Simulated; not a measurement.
# HfO₂: the best doping with electrons

HfO₂ (space group P4₂/nmc, No. 137); a = 3.567 Å and c = 5.166 Å, at 300 K. Bands from the unnamed code (PBEsol, 14 × 14 × 10 k-points) were interpolated to a fine mesh. Transport follows from them with one relaxation time τ for all states and with bands that stay as they are when carriers are added. The cell was relaxed with the same functional.

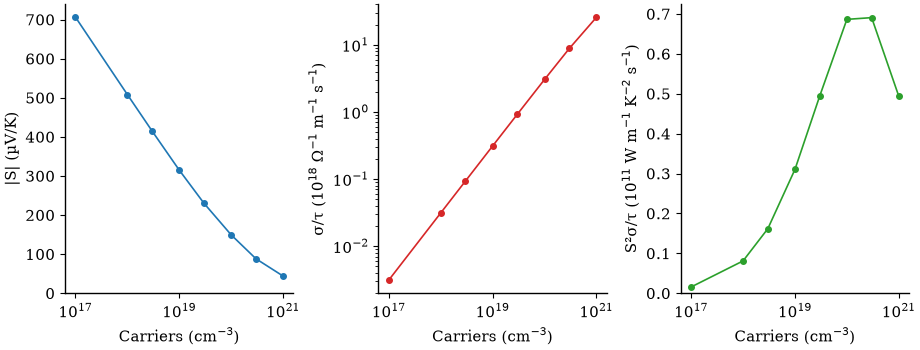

|S| falls with doping while the conductivity rises, so their combination S²σ has a best doping. Of the dopings shown, 3 × 10²⁰ cm⁻³ gives the largest S²σ/τ, 6.91 × 10¹⁰ W m⁻¹ K⁻² s⁻¹, with |S| = 88 µV/K. To turn this into a power factor one needs τ, which these bands don't give: with τ = 10 fs it would be 6.9 µW cm⁻¹ K⁻². A crystal with so wide a gap can hardly be doped like this; the curves show what its bands alone would give. The runs have no spin–orbit coupling. Pure HfO₂ takes this form only at high temperature.

Unless a measurement is named, the values are calculated.

Wall times in the study that this comes from, which may hold more runs than are used here (unnamed code, PBEsol, HfO2, 6 atoms, k-mesh 6×6×4, cutoff 600 eV), all on 4 threads of Arm Neoverse V1, shared host:

| run | dense mesh | runs | wall time |
| --- | --- | --- | --- |
| SCF | – | 1 | 3.3 s |
| cell relaxation | – | 2 | 6.3 to 16 s each |
| SCF, dense-mesh levels and bands, from a saved state | 14×14×10 | 1 | 14 s |
| SCF and states at listed k-points, from a saved state | – | 3 | 3.9 to 15 s each |

Each time is that of one step. Some steps read the files of earlier runs, which need not all be listed here.
